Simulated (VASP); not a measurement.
# How the atoms of GeS vibrate

GeS in the orthorhombic space group Pnma, a = 10.118 Å, b = 3.644 Å and c = 4.020 Å. The arrows show how the atoms move in three of the vibrations at the zone centre; half a period later all arrows turn round. Modes computed with PBEsol+D3(BJ) in VASP (2 × 6 × 6 k-points), at the computed lattice constants.

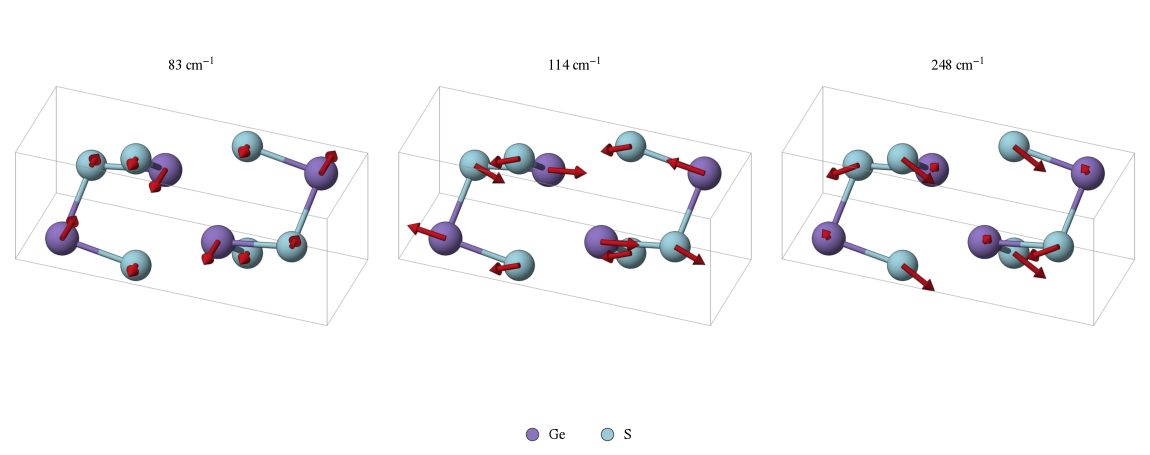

- The mode at 83 cm⁻¹: Ge has 90 % of the kinetic energy.
- The mode at 114 cm⁻¹: Ge has 76 % of the kinetic energy.
- The mode at 248 cm⁻¹: S has 83 % of the kinetic energy.

Measured cost: 3.4 min on 8 MPI ranks of Intel Xeon 6975P-C (Granite Rapids), shared host (VASP, finite displacements, PBEsol+D3(BJ), GeS, 8 atoms, k-mesh 2×6×6, cutoff 450 eV).
